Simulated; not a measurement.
# Collinear magnetic orders of NiPt, part 2 of 2

Wanted: the moments of NiPt and the energy of each order that was tried.

Plane-wave spin-polarised DFT; first run at r²SCAN; each input names its own settings.

So far. Step 2 (Start 1: ferro +): The run ends ferromagnetic, with moments up to 0.988 μB.

### Step 3. Order 2, typed as antiferro q=(0,0,1/2) +−

Level of this step: r²SCAN; plane-wave spin-polarised DFT, collinear, default PAW files, self-consistent single point.

Wavevectors q are in fractions of the reciprocal vectors of the first cell as typed.

Opposed moments come next; the k mesh has the same density, so that energies compare.

The cell is doubled to 4 atoms to hold this order.

input.yaml reads:

```yaml
crystal:
  lattice:
    - [1.3535998424, 0.7815012334, 4.2296453483]
    - [-1.3535998424, 0.7815012334, 4.2296453483]
    - [0.0, -3.1260049336, 8.4592906966]
  atoms:
    - { symbol: Ni, position: [0.0, 0.0, 0.0], spin: 1.0 }
    - { symbol: Ni, position: [0.0, 0.0, 0.5], spin: -1.0 }
    - { symbol: Pt, position: [0.5, 0.5, 0.25] }
    - { symbol: Pt, position: [0.5, 0.5, 0.75] }
magnetization:
  spin_polarized: true
kpoints:
  mp_grid: { grid: [20, 20, 10] }
hamiltonian:
  xc: r2scan
scf:
  occupations: { method: fermi_dirac, width: 0.15 }
  lower_state_search: "off"
checkpoint:
  write: ground.run
  compress: false
  write_wavefunctions: false
  write_every: 100000
```

Run with:

```
dft run input.yaml --threads 2 --pin off --max-ram 5120MiB --backend cpu --events-out ev --progress --plain --runs-dir out
```

Numbers of over 12 decimals in the logs are rounded to 6 here.

Output:

```text
basis.fft_grid_basis auto: the FFT boxes are laid along the combinations [[1, -1, 0], [0, 1, 0], [-1, -1, 1]] of the cell's own vectors, 2.707, 4.509 and 4.689 Å long. The dense box has 20×36×36 points. Along the cell's own vectors, as sized, it would have 36×36×72, 3.60 times as many. Of the 4 symmetry operations that the crystal satisfies within crystal.symmetry.tolerance (time reversal apart; of a slab, those that [...]
band count auto-derived: 46 (N_el = 72.0; filled up to band 36; 45 by the electrons, moments and atoms)
Engine: dft, aarch64-unknown-linux-gnu
Pseudopotentials: kind: paw
Pseudopotential: Ni, paw, valence charge 18, recommended cutoff 500 eV (meta_gga), Ni.paw
Pseudopotential: Pt, paw, valence charge 18, recommended cutoff 500 eV (meta_gga), Pt.paw
Functional definition: r2SCAN
  parameter k0 = 0.174
  parameter k1 = 0.065
  parameter a1 = 4.9479
  exchange = r2scan_x(k0 = k0, k1 = k1, a1 = a1)
  correlation = r2scan_c
Crystal: 4 atoms, lattice volume = 53.691 Å³
Basis set: ecut = 500 eV, 1369 PW (Γ), FFT grids on a1−a2, a2, −a1−a2+a3, exchange–correlation on 80×144×144 points (64 copies of the dense FFT grid, shifted against one another)
Bands: 46, of which v1, the nominal top of the filled ones, is band 36 counted from 1 (35 counted from 0)
Symmetry: 4 space group operations
Space group: C2/m (ITA 12), of the structure as read, at distance tolerance 3.8e-5 Å
Magnetic group: BNS 12.63 (UNI 70), of the structure as read, at distance tolerance 3.8e-5 Å
k-points: 1062 of 4000
Non-local potential: Ni, projectors of the file, l = 0: 3, l = 1: 2, l = 2: 3, l = 3: 1
Non-local potential: Pt, projectors of the file, l = 0: 3, l = 1: 2, l = 2: 2, l = 3: 1
PAW form: soft (Blöchl's): semilocal exchange-correlation on the pseudo side does not see the compensation charge
PAW frozen core: Ni, regenerated for the run's functional (the file was generated under x = pbe(κ = 0.804, μ = 0.219515), c = pbe(β = 0.066725))
PAW frozen core: Pt, regenerated for the run's functional (the file was generated under x = pbe(κ = 0.804, μ = 0.219515), c = pbe(β = 0.066725))
PAW one-centre angular grid: Ni, 590 points (default); XC on 160 Gauss nodes
PAW one-centre angular grid: Pt, 590 points (default); XC on 160 Gauss nodes
Initial density: superposition of atomic densities (chi_scale 0.1, normalization cell)
Starting moments: Σ|m| = 2 μB on 2 of 4 sites
Starting magnetic order: antiferromagnet; a translation exchanges its spin sublattices: spin-degenerate at every k-point
Initial wavefunctions: pseudopotential atomic-orbital guess
Functional: x = r2scan, c = r2scan; τ floored in thin density (d = 2e-4 eV/Å³)
[...]
SCF iter   4: F=-36763.374819 eV  HF=-36764.419050 eV  |F-HF|=1.04e0  |Δ(HF+E_count)|=   2.81e-1  Δρ=3.05e-2 (↑3.05e-2 ↓3.05e-2)  dr2=1.35e0  dr2_τ=5.77e-2  dr2_m=3.31e-2  M=0.000 μB ∫|m|=1.381 μB  β_m=1.00  ethr=3.10e-3  ⟨swp⟩=2.7  Hψ=69859  notcnv=0  defer=1931  κ⁻¹=5.8e-4(r=3)
SCF iter   5: F=-36763.999097 eV  HF=-36764.438386 eV  |F-HF|=4.39e-1  |Δ(HF+E_count)|=   1.93e-2  Δρ=1.59e-2 (↑1.59e-2 ↓1.59e-2)  dr2=4.93e-1  dr2_τ=9.16e-3  dr2_m=4.13e-2  M=0.000 μB ∫|m|=1.203 μB  β_m=0.30  ethr=1.87e-3  ⟨swp⟩=2.2  Hψ=69736  notcnv=0  defer=2032  κ⁻¹=6.5e-5(r=4)
SCF iter   6: F=-36764.441069 eV  HF=-36764.446151 eV  |F-HF|=5.08e-3  |Δ(HF+E_count)|=   7.76e-3  Δρ=4.78e-3 (↑4.78e-3 ↓4.78e-3)  dr2=4.15e-2  dr2_τ=2.87e-3  dr2_m=3.35e-3  M=0.000 μB ∫|m|=1.364 μB  β_m=1.00  ethr=6.84e-4  ⟨swp⟩=2.0  Hψ=57732  notcnv=0  defer=2032  κ⁻¹=5.3e-6(r=5)
SCF iter   7: F=-36764.462090 eV  HF=-36764.450943 eV  |F-HF|=1.11e-2  |Δ(HF+E_count)|=   4.79e-3  Δρ=4.10e-3 (↑4.10e-3 ↓4.10e-3)  dr2=1.91e-2  dr2_τ=1.59e-4  dr2_m=1.42e-3  M=0.000 μB ∫|m|=1.399 μB  β_m=1.00  ethr=5.76e-5  ⟨swp⟩=2.0  Hψ=77681  notcnv=0  defer=2028  κ⁻¹=1.1e-6(r=6)
SCF iter   8: F=-36764.475556 eV  HF=-36764.457994 eV  |F-HF|=1.76e-2  |Δ(HF+E_count)|=   7.05e-3  Δρ=2.80e-3 (↑2.80e-3 ↓2.80e-3)  dr2=6.07e-3  dr2_τ=3.89e-5  dr2_m=1.29e-3  M=0.000 μB ∫|m|=1.432 μB  β_m=1.00  ethr=2.65e-5  ⟨swp⟩=1.0  Hψ=51049  notcnv=0  defer=2028  κ⁻¹=2.8e-7(r=7)
SCF iter   9: F=-36764.483648 eV  HF=-36764.465063 eV  |F-HF|=1.86e-2  |Δ(HF+E_count)|=   7.07e-3  Δρ=1.69e-3 (↑1.69e-3 ↓1.69e-3)  dr2=1.30e-3  dr2_τ=2.02e-5  dr2_m=6.79e-4  M=0.000 μB ∫|m|=1.455 μB  β_m=1.00  ethr=8.43e-6  ⟨swp⟩=2.0  Hψ=57720  notcnv=0  defer=2028  κ⁻¹=5.8e-8(r=8)
[...]
spin-set hold released at iteration 19 (site moments' squared step at or under half its running peak, from the soft ceiling on): the magnetisation degrees of freedom join the quasi-Newton model from the next iteration; the mixer history was flushed
[...]
SCF iter  28: F=-36764.514363 eV  HF=-36764.514386 eV  |F-HF|=2.30e-5  |Δ(HF+E_count)|=   8.28e-6  Δρ=1.74e-4 (↑1.74e-4 ↓1.74e-4)  dr2=4.50e-5  dr2_τ=1.50e-7  dr2_m=3.29e-6  M=0.000 μB ∫|m|=1.897 μB  β_m=0.30  ethr=1.46e-8  ⟨swp⟩=2.0  Hψ=85108  notcnv=0  defer=2025  κ⁻¹=4.3e-7(r=8)
SCF iter  29: F=-36764.514380 eV  HF=-36764.514391 eV  |F-HF|=1.16e-5  |Δ(HF+E_count)|=   5.39e-6  Δρ=1.10e-4 (↑1.10e-4 ↓1.10e-4)  dr2=1.87e-5  dr2_τ=5.31e-8  dr2_m=1.05e-6  M=0.000 μB ∫|m|=1.895 μB  β_m=0.30  ethr=1.46e-8  ⟨swp⟩=2.0  Hψ=61774  notcnv=0  defer=2025  κ⁻¹=3.2e-5(r=8)
SCF iter  30: F=-36764.514392 eV  HF=-36764.514392 eV  |F-HF|=3.31e-7  |Δ(HF+E_count)|=   1.09e-6  Δρ=2.83e-5 (↑2.83e-5 ↓2.83e-5)  dr2=9.11e-7  dr2_τ=5.49e-9  dr2_m=1.28e-7  M=0.000 μB ∫|m|=1.895 μB  β_m=0.30  ethr=1.46e-8  ⟨swp⟩=2.3  Hψ=71087  notcnv=0  defer=2025  κ⁻¹=1.5e-5(r=8)
SCF iter  31: F=-36764.514393 eV  HF=-36764.514393 eV  |F-HF|=7.83e-8  |Δ(HF+E_count)|=   8.44e-7  Δρ=1.46e-5 (↑1.46e-5 ↓1.46e-5)  dr2=1.28e-7  dr2_τ=7.95e-10  dr2_m=3.15e-8  M=0.000 μB ∫|m|=1.896 μB  β_m=0.30  ethr=1.27e-9  ⟨swp⟩=2.0  Hψ=85932  notcnv=0  defer=2025  κ⁻¹=1.1e-5(r=8)
SCF iter  32: F=-36764.514393 eV  HF=-36764.514393 eV  |F-HF|=5.95e-7  |Δ(HF+E_count)|=   2.20e-7  Δρ=2.48e-5 (↑2.48e-5 ↓2.48e-5)  dr2=9.06e-7  dr2_τ=3.11e-9  dr2_m=5.56e-8  M=0.000 μB ∫|m|=1.896 μB  β_m=0.30  ethr=1.39e-10  ⟨swp⟩=3.0  Hψ=130592  notcnv=0  κ⁻¹=2.4e-6(r=8)
```

Run time: 6.3 min. Hardware: 2 threads of Arm Neoverse V1, shared host; peak memory 3.3 GiB.

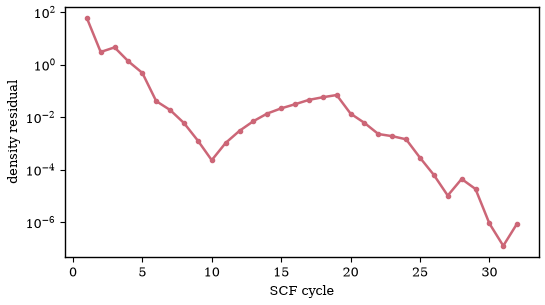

Residual by cycle in this run.

The run was cut off at its time limit.

After 32 cycles the residual stands at 9.1e-7.

### Step 4. Start 3: antiferro q=(0,1/2,1/2) +−

The cell is doubled to 4 atoms to hold this order.

input.yaml, the sections that differ from step 3:

```yaml
crystal:
  lattice:
    - [1.3535998424, 0.7815012334, 4.2296453483]
    - [-2.7071996848, 1.5630024668, 8.4592906966]
    - [-1.3535998424, -0.7815012334, 8.4592906966]
  atoms:
    - { symbol: Ni, position: [0.0, 0.0, 0.0], spin: 1.0 }
    - { symbol: Ni, position: [0.0, 0.5, 0.0], spin: -1.0 }
    - { symbol: Pt, position: [0.5, 0.0, 0.5] }
    - { symbol: Pt, position: [0.5, 0.5, 0.5] }
kpoints:
  mp_grid: { grid: [20, 10, 20] }
# magnetization, hamiltonian, scf, checkpoint: as in step 3
```

Output:

```text
basis.fft_grid_basis auto: the FFT boxes are laid along the combinations [[1, 0, 0], [0, 1, -1], [-2, 0, 1]] of the cell's own vectors, 4.509, 2.707 and 4.689 Å long. The dense box has 36×20×36 points. Along the cell's own vectors, as sized, it would have 36×72×64, 6.40 times as many. basis.fft_grid_basis: typed keeps the cell's own vectors: state it where this run's energies or levels are differenced outside the engine with another run's, or held beside a run that keeps those vectors.
[...]
SCF iter  28: F=-36764.488154 eV  HF=-36764.488151 eV  |F-HF|=3.51e-6  |Δ(HF+E_count)|=   1.33e-5  Δρ=1.29e-4 (↑1.29e-4 ↓1.29e-4)  dr2=1.01e-5  dr2_τ=6.85e-8  dr2_m=3.77e-6  M=0.000 μB ∫|m|=1.850 μB  β_m=0.30  ethr=2.93e-8  ⟨swp⟩=1.8  Hψ=56046  notcnv=0  defer=2171  κ⁻¹=3.5e-5(r=8)
SCF iter  29: F=-36764.488174 eV  HF=-36764.488177 eV  |F-HF|=2.84e-6  |Δ(HF+E_count)|=   2.56e-5  Δρ=9.94e-5 (↑9.94e-5 ↓9.94e-5)  dr2=9.52e-6  dr2_τ=5.60e-8  dr2_m=1.88e-6  M=0.000 μB ∫|m|=1.853 μB  β_m=0.30  ethr=1.40e-8  ⟨swp⟩=2.1  Hψ=89292  notcnv=0  defer=2171  κ⁻¹=3.6e-5(r=8)
Error: SIGTERM received: cancelled by the caller after 29 completed SCF iterations
```

The job ended after 6.2 min (2 threads; peak memory 3.4 GiB).

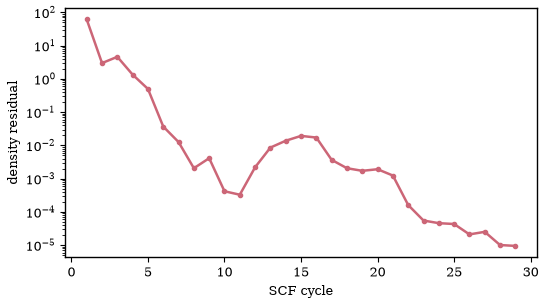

Residual by cycle in this run.

The run was cut off at its time limit.

After 29 cycles the residual stands at 9.5e-6.

The program's message: “Error: SIGTERM received: cancelled by the caller after 29 completed SCF iterations”

### Step 5. Start 4: antiferro q=(1/2,1/2,1/2) +−

The density is converged from the given moments; the state reached depends on that start.

This order needs a doubled cell of 4 atoms.

input.yaml, the sections that differ from step 4:

```yaml
crystal:
  lattice:
    - [2.7071996848, 1.5630024668, 8.4592906966]
    - [0.0, 1.5630024668, 8.4592906966]
    - [1.3535998424, -0.7815012334, 8.4592906966]
  atoms:
    - { symbol: Ni, position: [0.0, 0.0, 0.0], spin: 1.0 }
    - { symbol: Ni, position: [0.5, 0.0, 0.0], spin: -1.0 }
    - { symbol: Pt, position: [0.75, 0.5, 0.5] }
    - { symbol: Pt, position: [0.25, 0.5, 0.5] }
kpoints:
  mp_grid: { grid: [10, 20, 20] }
# magnetization, hamiltonian, scf, checkpoint: as in step 4
```

Output:

```text
[...]
Crystal: 4 atoms, lattice volume = 53.691 Å³
Basis set: ecut = 500 eV, 1333 PW (Γ), FFT grids on a1−a3, a2−a3, a3, exchange–correlation on 80×80×256 points (64 copies of the dense FFT grid, shifted against one another)
Bands: 46, of which v1, the nominal top of the filled ones, is band 36 counted from 1 (35 counted from 0)
Symmetry: 12 space group operations
[...]
Absolute magnetization: 1.9846 μB (∫|ρ↑−ρ↓|, with the PAW one-centre terms)
[...]
Per-site moments (μB) at R_I (Å): [(0.895547, 1.084761), (-0.895547, 1.084761), (-2.1925179708529768e-16, 1.084761), (-4.5242016336764635e-16, 1.084761)]
Free energy (F): -36764.536308 eV
[...]
Internal energy: -36764.183259 eV  (E = F + TS)
E sigma→0 (E₀):  -36764.359784 eV
Entropy (-TS):   -0.353048 eV (-88.262 meV/atom)
Fermi energy:    20.345305 eV
[...]
[key lines of the parts left out:]
SCF converged after 31 iterations
Magnetization: 0.0000 μB (36.0000 up, 36.0000 down)
```

Run time: 2.5 min. Hardware: 2 threads; peak memory 1.5 GiB; 5 min of CPU time.

The run ends antiferromagnetic, with moments up to 0.896 μB, 41.8 meV an atom above the first run in free energy.

### Step 6. The states side by side

Lowest of the starts tried; no proof of the ground state. Ranking, by row:

```csv
typed order,final state,order kept,energy over the lowest (meV an atom),energy (meV a magnetic atom),largest moment (μB),net moment (μB a cell),atoms
ferro +,ferromagnetic,yes,0,0,0.988,1.127,2
"antiferro q=(1/2,1/2,1/2) +-",antiferromagnetic,yes,41.81,83.63,0.896,0,4
```

### Step 7. Results

| Quantity | Value |
| --- | --- |
| lowest state found | ferromagnetic (typed ferro +) |
| largest site moment in that state | 0.988 μB |
| net moment a cell in that state | 1.13 μB |
| next state | antiferromagnetic, 83.6 meV a magnetic atom higher |

**Reading.** Of the runs that finished, the ferromagnetic state from the start «ferro +» lies lowest, with moments up to 0.988 μB, 84 meV a magnetic atom below the next, an antiferromagnetic state. Not in the ranking, since the run did not finish: «antiferro q=(0,0,1/2) +−» and «antiferro q=(0,1/2,1/2) +−». These are free energies at a smearing of 0.15 eV; extrapolated to zero width the step to the next state is 114 meV a magnetic atom.

Caveats: Only free energies at a smearing of 0.15 eV are compared; with states at the Fermi level the differences shift at zero width. Only 2 distinct collinear end states were compared; further patterns, canted and longer-period orders are not in the ranking. The cell is a computed entry of a database, at its computed volume; whether it is the phase that this substance takes at low temperature was not checked, so the results belong to this structure alone. The program's own search for lower states was off in the run that this rests on.

[Logs and program files are shortened in this print: banners, set-up blocks, solver, clock and traceback lines can be left out without a mark of their own.]

[Logs are printed without paths, hosts, clocks, repeated set-up lines and the standing remarks that a program may print on its own settings, such as how far it seeks lower states.]

[Hosts, paths, dates, database ids (printed as entryN), source tags and the programs' standing remarks are cut or masked in the printed files.]

[Where a cell is said to come from a database of computed structures, the database is the Materials Project.]
